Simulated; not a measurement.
# Ge3Sb2Te6: Zn on a Sb site, part 3 of 3

What does Zn on a Sb site do to the electrons of Ge3Sb2Te6 (R3m host)? The defect is relaxed in a supercell and its densities are compared with the perfect crystal's.

DFT PBE, scalar-relativistic, plane waves, PAW. Earlier steps stand in the parts before.

## 4. The neutral defect

Input file input.yaml:

```yaml
crystal:
  lattice:
    - [-4.259536, -7.377732, 0.0]
    - [4.259536, -7.377732, 0.0]
    - [0.0, -2.459244, 21.643568]
  atoms:
    - { symbol: Ge, position: [0.7719017788, 0.7726445881, 0.372124249] }
    - { symbol: Ge, position: [0.773021161, 0.2716918589, 0.371273623] }
    - { symbol: Ge, position: [0.2711216037, 0.7736512209, 0.3713264883] }
    - { symbol: Ge, position: [0.2709521508, 0.2709539644, 0.3764758762] }
    - { symbol: Ge, position: [0.6346131291, 0.6350664573, 0.2015632792] }
    - { symbol: Ge, position: [0.633014527, 0.1357155118, 0.2012435955] }
    - { symbol: Ge, position: [0.1353366977, 0.6333973735, 0.2012051262] }
    - { symbol: Ge, position: [0.136172137, 0.1366669803, 0.2016797564] }
    - { symbol: Ge, position: [0.6764923052, 0.6758115021, 0.9283937746] }
    - { symbol: Ge, position: [0.6756780061, 0.1778177544, 0.9289612531] }
    - { symbol: Ge, position: [0.1789641457, 0.6747733525, 0.9288787442] }
    - { symbol: Ge, position: [0.1773206462, 0.177278464, 0.9251878537] }
    - { symbol: Zn, position: [0.5356391119, 0.5338543604, 0.762329807], spin: 0.2 }
    - { symbol: Sb, position: [0.5411369715, 0.0412442235, 0.7452881513] }
    - { symbol: Sb, position: [0.041756386, 0.5404892659, 0.7452952652] }
    - { symbol: Sb, position: [0.0418741365, 0.0414321822, 0.7465468119] }
    - { symbol: Sb, position: [0.9047133134, 0.9045058897, 0.5745478511] }
    - { symbol: Sb, position: [0.9082549297, 0.4074903953, 0.5566223062] }
    - { symbol: Sb, position: [0.407289953, 0.908606803, 0.5562922171] }
    - { symbol: Sb, position: [0.4066230973, 0.4067530111, 0.5581430171] }
    - { symbol: Te, position: [0.7203256713, 0.7203650938, 0.6528628564] }
    - { symbol: Te, position: [0.7169858974, 0.239512917, 0.6546682717] }
    - { symbol: Te, position: [0.2383744555, 0.7177116073, 0.6541964617] }
    - { symbol: Te, position: [0.2248588759, 0.2248124608, 0.6501675865] }
    - { symbol: Te, position: [0.861619844, 0.861306904, 0.8255875259] }
    - { symbol: Te, position: [0.8532971174, 0.3668584666, 0.8221713995], spin: 0.2 }
    - { symbol: Te, position: [0.3678522531, 0.8519388166, 0.8219089701], spin: 0.2 }
    - { symbol: Te, position: [0.3634450644, 0.3630031829, 0.8229326559], spin: 0.2 }
    - { symbol: Te, position: [0.948995256, 0.9494500181, 0.3063944455] }
    - { symbol: Te, position: [0.9523784413, 0.4485535804, 0.307637886] }
    - { symbol: Te, position: [0.4480523148, 0.9528638139, 0.3075791112] }
    - { symbol: Te, position: [0.4477375359, 0.4483035595, 0.3079139873] }
    - { symbol: Te, position: [0.5003347703, 0.4996153917, 0.9935045983] }
    - { symbol: Te, position: [0.4968780463, 0.0004200372, 0.9923288625] }
    - { symbol: Te, position: [0.0012483335, 0.4960252559, 0.9923042249] }
    - { symbol: Te, position: [0.0012623201, 0.0004943092, 0.9921215422] }
    - { symbol: Te, position: [0.5876774089, 0.5876974852, 0.4760728988] }
    - { symbol: Te, position: [0.5959440388, 0.0836866939, 0.4800718903] }
    - { symbol: Te, position: [0.0830367614, 0.5966601044, 0.4803784727] }
    - { symbol: Te, position: [0.08382578, 0.084267106, 0.4794729391] }
    - { symbol: Te, position: [0.8113645842, 0.811804646, 0.1378000675] }
    - { symbol: Te, position: [0.8123852959, 0.3120430812, 0.1377733618] }
    - { symbol: Te, position: [0.3116260953, 0.8128615276, 0.1377669586] }
    - { symbol: Te, position: [0.3116622979, 0.3118992895, 0.1364036792] }
magnetization:
  spin_polarized: true
basis:
  ecutwfc: 420
  fft_grid_basis: typed
kpoints:
  mp_grid: { grid: [2, 2, 1] }
hamiltonian:
  xc: pbe
  pseudopotentials: { kind: paw }
scf:
  occupations: { method: gaussian, width: 0.05 }
output:
  forces: true
  stress: false
  eigenvalues: true
  bader: true
  write_density: true
  volumetric_format: npy
  populations: true
```

Launch:

```sh
$ dft run input.yaml --threads 8 --pin off --max-ram 16384MiB --backend cpu --events-out ev --progress --plain --runs-dir out
```

The program printed, shortened:

```text
Warning: RAYON_NUM_THREADS=8 ignored (pool sized by the plan → 8); use --threads N
[...]
Pseudopotentials: kind: paw
Pseudopotential: Ge, paw, valence charge 14, recommended cutoff 420 eV (normal), Ge.paw
Pseudopotential: Zn, paw, valence charge 12, recommended cutoff 420 eV (normal), Zn.paw
Pseudopotential: Sb, paw, valence charge 15, recommended cutoff 420 eV (normal), Sb.paw
Pseudopotential: Te, paw, valence charge 16, recommended cutoff 420 eV (normal), Te.paw
Functional definition: PBE
[...]
Crystal: 44 atoms, lattice volume = 1360.329 Å³
[...]
WARN: the starting moments were not kept: the SCF closed with an absolute magnetisation of 5.1e-5 μB, where they sum to 0.8 μB in size (4 sites). That is at most 0.1 of that sum. Measured as dr2_m measures the in/out step, that magnetisation stands 2.7e-11 eV from none, at or under the [...]
    30     Te     -0.3419     0.0000     0.0000
    31     Te     -0.3412     0.0000     0.0000
    32     Te     -0.2794     0.0000     0.0000
    33     Te     -0.2939     0.0000     0.0000
    34     Te     -0.2942     0.0000     0.0000
    35     Te     -0.2941     0.0000     0.0000
    36     Te     -0.3405     0.0000     0.0000
    37     Te     -0.3631     0.0000     0.0000
    38     Te     -0.3617     0.0000     0.0000
    39     Te     -0.3631     0.0000     0.0000
    40     Te     -0.3081     0.0000     0.0000
    41     Te     -0.3047     0.0000     0.0000
    42     Te     -0.3047     0.0000     0.0000
    43     Te     -0.3124     0.0000     0.0000
  estimated error of the sums over rays = 4.3e-4 e
```

It took 3 min on 8 threads of Arm Neoverse V1, shared host; peak memory 11 GiB.

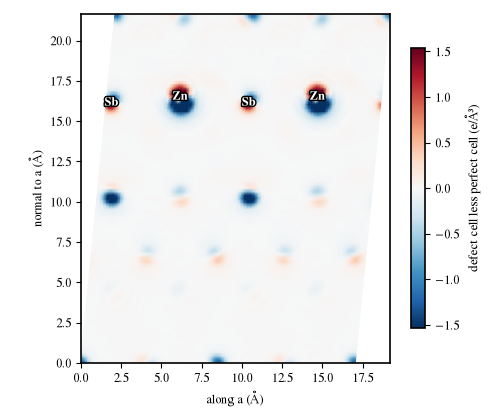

Density of the defect cell less that of the perfect one in a lattice plane of the grid's cell (edges 8.52 and 21.78 Å, at 0.534 of the third edge), which holds Zn and Sb; moved atoms show as pairs of gain and loss.

## 5. Energy-resolved densities of the defect cell

input.yaml: that of step 4 with these lines changed.

```diff
@@ -18,3 +18,3 @@
     - { symbol: Ge, position: [0.1773206462, 0.177278464, 0.9251878537] }
-    - { symbol: Zn, position: [0.5356391119, 0.5338543604, 0.762329807], spin: 0.2 }
+    - { symbol: Zn, position: [0.5356391119, 0.5338543604, 0.762329807] }
     - { symbol: Sb, position: [0.5411369715, 0.0412442235, 0.7452881513] }
@@ -31,5 +31,5 @@
     - { symbol: Te, position: [0.861619844, 0.861306904, 0.8255875259] }
-    - { symbol: Te, position: [0.8532971174, 0.3668584666, 0.8221713995], spin: 0.2 }
-    - { symbol: Te, position: [0.3678522531, 0.8519388166, 0.8219089701], spin: 0.2 }
-    - { symbol: Te, position: [0.3634450644, 0.3630031829, 0.8229326559], spin: 0.2 }
+    - { symbol: Te, position: [0.8532971174, 0.3668584666, 0.8221713995] }
+    - { symbol: Te, position: [0.3678522531, 0.8519388166, 0.8219089701] }
+    - { symbol: Te, position: [0.3634450644, 0.3630031829, 0.8229326559] }
     - { symbol: Te, position: [0.948995256, 0.9494500181, 0.3063944455] }
@@ -62,2 +62,3 @@
   occupations: { method: gaussian, width: 0.05 }
+  n_extra_bands: 16
 output:
@@ -66,5 +67,20 @@
   eigenvalues: true
-  bader: true
-  write_density: true
+  bader: false
+  write_density: false
   volumetric_format: npy
   populations: true
+  band_densities:
+    - { e_range: [-0.25, 0.25] }
+    - { e_range: [-1.2, 0.0] }
+    - { e_range: [0.0, 1.2] }
+  dos:
+    e_range: [-30, 8]
+    de: 0.02
+    method: { smearing: { sigma: 0.03, scheme: gaussian } }
+    projected: { site_lists: { Ge: [Ge], Sb: [Sb], Te: [Te], Zn: [Zn] } }
+checkpoint:
+  read: start.run
+  write: ck
+  compress: false
+  write_wavefunctions: false
+  write_every: 100000
```

Launch:

```sh
$ dft run input.yaml --threads 8 --pin off --max-ram 16384MiB --backend cpu --events-out ev --progress --plain --runs-dir out
```

The program printed, shortened:

```text
Warning: checkpoint.read: spin seed differs: saved 86a527f8e7e3…, current e16c3c26a139…; the loaded state replaces the seed-built initial guess (but the starting_ns of a DFT+U solve that opens without the state's occupation matrices), so the run may converge into the producing seed's [...]
Warning: RAYON_NUM_THREADS=8 ignored (pool sized by the plan → 8); use --threads N
scf.n_extra_bands = 16 over 335 filled bands (N_el = 669.0): the run solves 351 bands
[...]
[... 2 set-up lines as earlier in the session ...]
[...]
    36     Te     15.9947     0.0000
    37     Te     16.0371     0.0000
    38     Te     16.0358     0.0000
    39     Te     16.0351     0.0000
    40     Te     15.8918     0.0000
    41     Te     15.8941     0.0000
    42     Te     15.8940     0.0000
    43     Te     15.8998     0.0000
  spilling = 0.002509 (of n_electrons = 669.000000)
--- Band densities, each state counted as filled ---
  window                                       electrons  max residual (eV)  cut levels
  e_range: [-0.25, 0.25]             1.500000 + 1.500000             1.8e-6           0
  e_range: [-1.2, 0]               11.250000 + 11.250000             3.7e-6           0
  e_range: [0, 1.2]                10.500000 + 10.500000             3.2e-6           0
```

Run time: 6 min. Hardware: 8 threads of Arm Neoverse V1, shared host; peak memory 14 GiB.

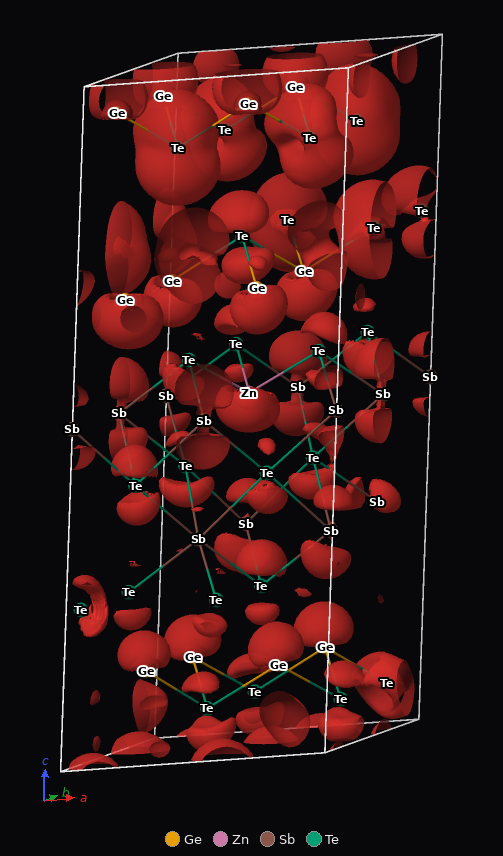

Density of the Kohn–Sham states between −0.25 and +0.25 eV from the Fermi level, scaled to one electron: red surface at 0.0015 1/Å³, in the supercell (defect at the centre) seen slightly off an axis.

*Is this a localised defect state, and where does it sit?*

The state is spread through the supercell, as for a shallow or band-like state: about 10 % lies on the atoms within 3.2 Å of the site, which are 15 % of all atoms. Its character is Te 5p (50 %), Ge 4p (15 %) and Sb 5p (15 %). The perfect supercell's gap is 0.2 eV at this level.

## 6. The defect with charge -1

input.yaml: that of step 5 with these lines changed.

```diff
@@ -18,3 +18,3 @@
     - { symbol: Ge, position: [0.1773206462, 0.177278464, 0.9251878537] }
-    - { symbol: Zn, position: [0.5356391119, 0.5338543604, 0.762329807] }
+    - { symbol: Zn, position: [0.5356391119, 0.5338543604, 0.762329807], spin: 0.2 }
     - { symbol: Sb, position: [0.5411369715, 0.0412442235, 0.7452881513] }
@@ -31,5 +31,5 @@
     - { symbol: Te, position: [0.861619844, 0.861306904, 0.8255875259] }
-    - { symbol: Te, position: [0.8532971174, 0.3668584666, 0.8221713995] }
-    - { symbol: Te, position: [0.3678522531, 0.8519388166, 0.8219089701] }
-    - { symbol: Te, position: [0.3634450644, 0.3630031829, 0.8229326559] }
+    - { symbol: Te, position: [0.8532971174, 0.3668584666, 0.8221713995], spin: 0.2 }
+    - { symbol: Te, position: [0.3678522531, 0.8519388166, 0.8219089701], spin: 0.2 }
+    - { symbol: Te, position: [0.3634450644, 0.3630031829, 0.8229326559], spin: 0.2 }
     - { symbol: Te, position: [0.948995256, 0.9494500181, 0.3063944455] }
@@ -52,2 +52,3 @@
   spin_polarized: true
+total_charge: -1
 basis:
@@ -62,3 +63,2 @@
   occupations: { method: gaussian, width: 0.05 }
-  n_extra_bands: 16
 output:
@@ -67,20 +67,5 @@
   eigenvalues: true
-  bader: false
-  write_density: false
+  bader: true
+  write_density: true
   volumetric_format: npy
   populations: true
-  band_densities:
-    - { e_range: [-0.25, 0.25] }
-    - { e_range: [-1.2, 0.0] }
-    - { e_range: [0.0, 1.2] }
-  dos:
-    e_range: [-30, 8]
-    de: 0.02
-    method: { smearing: { sigma: 0.03, scheme: gaussian } }
-    projected: { site_lists: { Ge: [Ge], Sb: [Sb], Te: [Te], Zn: [Zn] } }
-checkpoint:
-  read: start.run
-  write: ck
-  compress: false
-  write_wavefunctions: false
-  write_every: 100000
```

Launch:

```sh
$ dft run input.yaml --threads 8 --pin off --max-ram 16384MiB --backend cpu --events-out ev --progress --plain --runs-dir out
```

The program printed, shortened:

```text
Warning: RAYON_NUM_THREADS=8 ignored (pool sized by the plan → 8); use --threads N
[...]
[... 6 set-up lines as earlier in the session ...]
[...]
Crystal: 44 atoms, lattice volume = 1360.329 Å³
[...]
WARN: the starting moments were not kept: the SCF closed with an absolute magnetisation of 6.6e-5 μB, where they sum to 0.8 μB in size (4 sites). That is at most 0.1 of that sum. Measured as dr2_m measures the in/out step, that magnetisation stands 4.4e-11 eV from none, at or under the [...]
    30     Te     -0.3623     0.0000     0.0000
    31     Te     -0.3640     0.0000     0.0000
    32     Te     -0.3034     0.0000     0.0000
    33     Te     -0.3235     0.0000     0.0000
    34     Te     -0.3235     0.0000     0.0000
    35     Te     -0.3249     0.0000     0.0000
    36     Te     -0.3582     0.0000     0.0000
    37     Te     -0.3852     0.0000     0.0000
    38     Te     -0.3840     0.0000     0.0000
    39     Te     -0.3844     0.0000     0.0000
    40     Te     -0.3477     0.0000     0.0000
    41     Te     -0.3386     0.0000     0.0000
    42     Te     -0.3386     0.0000     0.0000
    43     Te     -0.3425     0.0000     0.0000
  estimated error of the sums over rays = 4.2e-4 e
```

Run time: 3 min. Hardware: 8 threads of Arm Neoverse V1, shared host; peak memory 11 GiB.

## 7. Results

This closing draws on all 3 parts.

| quantity | value |
| --- | --- |
| gap of the perfect supercell on its mesh | 0.17 eV |
| neutral defect | moment 0.00 μB, largest force 0.04 eV/Å |
| charge -1 | moment 0.00 μB, largest force 0.12 eV/Å |

The state is spread through the supercell, as for a shallow or band-like state: about 10 % lies on the atoms within 3.2 Å of the site, which are 15 % of all atoms. Its character is Te 5p (50 %), Ge 4p (15 %) and Sb 5p (15 %). The supercell is small: defect states overlap with their copies. A semilocal functional narrows the host's gap and tends to spread defect states. These runs have no spin-orbit coupling; with Sb, Te it would split and shift bands.
